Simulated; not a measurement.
# Fermi surface of LiZr$_{2}$Se$_{2}$O$_{2}$ (P-4m2)

Input file:

```yaml
crystal:
  lattice:
    - [3.635984, 0.0, 0.0]
    - [0.0, 3.635984, 0.0]
    - [0.0, 0.0, 9.020282]
  atoms:
    - { symbol: Li, position: [0.5, 0.5, 0.5] }
    - { symbol: Zr, position: [0.0, 0.5, 0.133545], spin: 1.0 }
    - { symbol: Zr, position: [0.5, 0.0, 0.866455], spin: 1.0 }
    - { symbol: Se, position: [0.0, 0.5, 0.70351] }
    - { symbol: Se, position: [0.5, 0.0, 0.29649] }
    - { symbol: O, position: [0.0, 0.0, 0.0] }
    - { symbol: O, position: [0.5, 0.5, 0.0] }
basis:
  ecutwfc: 420
kpoints:
  mp_grid: { grid: [12, 12, 6] }
hamiltonian:
  xc: pbe
  pseudopotentials: { kind: paw }
scf:
  occupations: { method: gaussian, width: 0.05 }
output:
  forces: true
  eigenvalues: true
  eigenstates:
    nscf_kmesh: { grid: [30, 30, 12] }
    top_band: c6
    de_dk: true
    localisation: true
  stress: true
  populations: true
checkpoint:
  write: ck
  compress: false
  write_wavefunctions: false
  write_every: 100000
magnetization:
  spin_polarized: true
```

Command:

```sh
dft run input.yaml --threads 2 --pin off --max-ram 5120MiB --backend cpu --events-out ev --progress --plain --runs-dir out
```

All numbers here come from DFT PBE, scalar-relativistic, plane waves, PAW; levels and slopes on a dense k mesh at the converged density. Collinear spin polarisation. The levels come from a k mesh of 30×30×12 points. Unrelaxed database geometry (largest force 0.3 eV/Å). The cell comes from a database of computed structures, not from a measurement.

### 1. The sheets

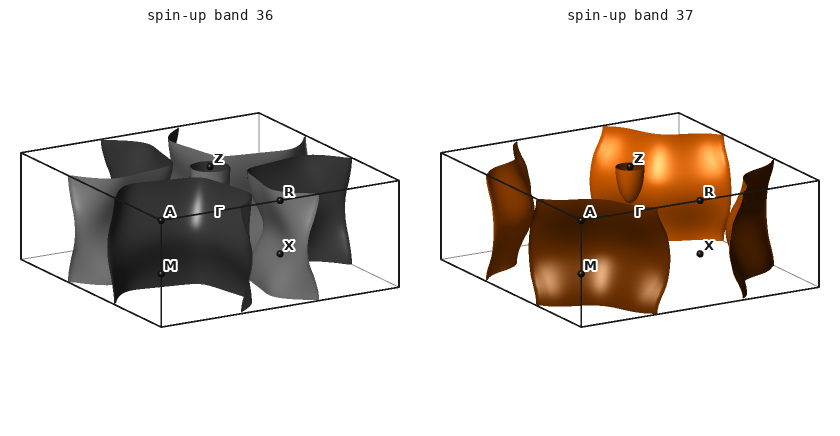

The figure shows the computed Fermi surface of this crystal. Each panel holds one band. The brighter face of a sheet looks towards empty states.

What does each sheet look like, and where are the electron and hole pockets?

Answer. Two bands cross the Fermi level.

Spin-up band 36: two open electron tubes parallel to Γ–Z.
Spin-up band 37: one electron pocket centred at Z (0.41 % of the zone), only 50 meV deep and one open electron tube parallel to Γ–Z.
A pocket cut by a face of the zone is counted once with the part on the opposite face.
The shape of the surface of spin-up band 36 changes its kind within 0.03 eV of this level, so small parts may appear, vanish, join or separate.

How large are the density of states and the plasma frequency?

Answer. The density of states at the Fermi level is 2.2 states/eV per primitive cell. The intraband plasma frequencies along the cartesian axes x, y and z of the cell as given are 2.0, 2.0 and 0.80 eV.

### 2. Speeds

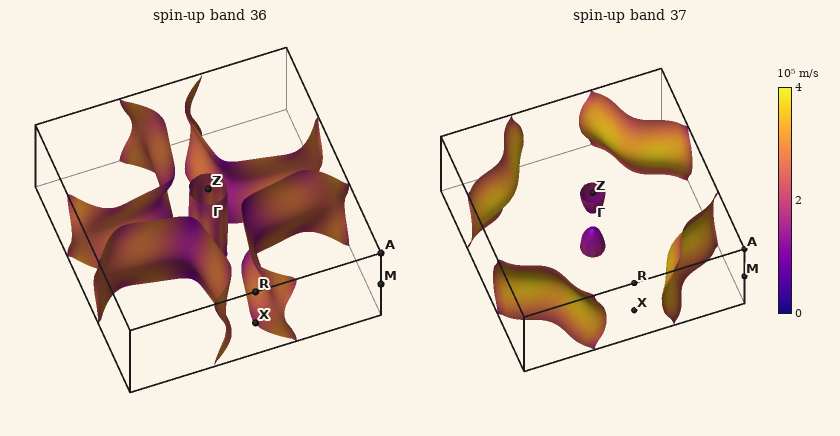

Fermi surface of this crystal, coloured by the Fermi speed.

Give the range and mean of the Fermi speed for each band.

Answer. Spin-up band 36: 1.5 to 3.0 × 10⁵ m/s over most of the sheet, 2.3 × 10⁵ m/s on average over states. Spin-up band 37: 1.5 to 3.7 × 10⁵ m/s over most of the sheet, 2.8 × 10⁵ m/s on average over states.

Which of these bands adds most to the density of states at the Fermi level?

Answer. Spin-up band 36, with 1.4 of 2.2 states/eV per cell.

### 3. Cuts and bands

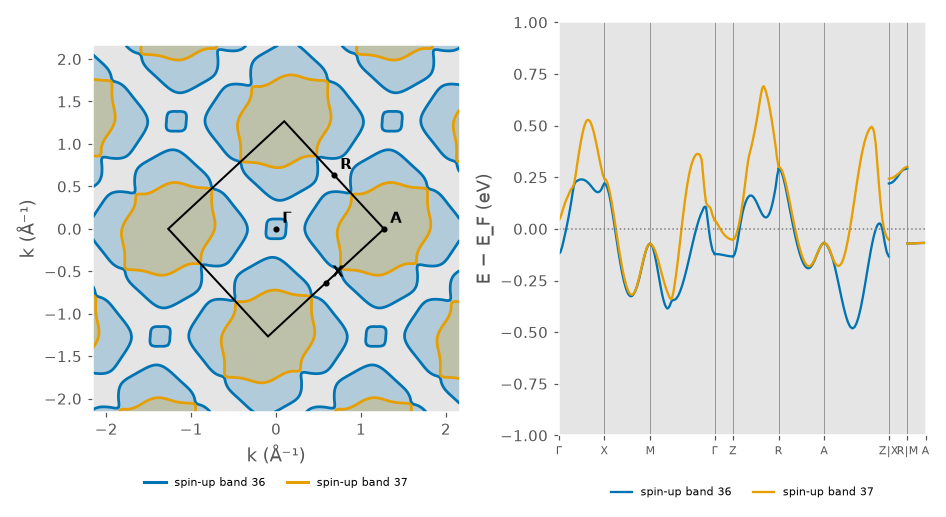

This crystal: cut through the Fermi surface in the plane through Γ, A and R, filled states shaded, and the bands that cross the Fermi level.

For each band, read its level at the labelled points (eV from the Fermi level).

Answer.
| band | Γ | Z | M | A | R | X |
| --- | --- | --- | --- | --- | --- | --- |
| spin-up band 36 | −0.12 | −0.13 | −0.07 | −0.07 | +0.29 | +0.22 |
| spin-up band 37 | +0.04 | −0.05 | −0.07 | −0.07 | +0.30 | +0.24 |

Negative values are filled states.

No Hubbard term was used, so a compound that is really a magnetic or Mott insulator can come out metallic. The run ends with a net moment of 1.0 μB a cell, the order reached from its starting moments, not necessarily the lowest. Spin-orbit coupling is left out; with Zr and Se it can split, shift or remove sheets. Necks and pockets thinner than about two mesh steps aren't resolved, so separate pockets may in truth be joined.

Cost: 17 min on 2 threads of Arm Neoverse N1, with other jobs on the host, peak memory 3.7 GiB.
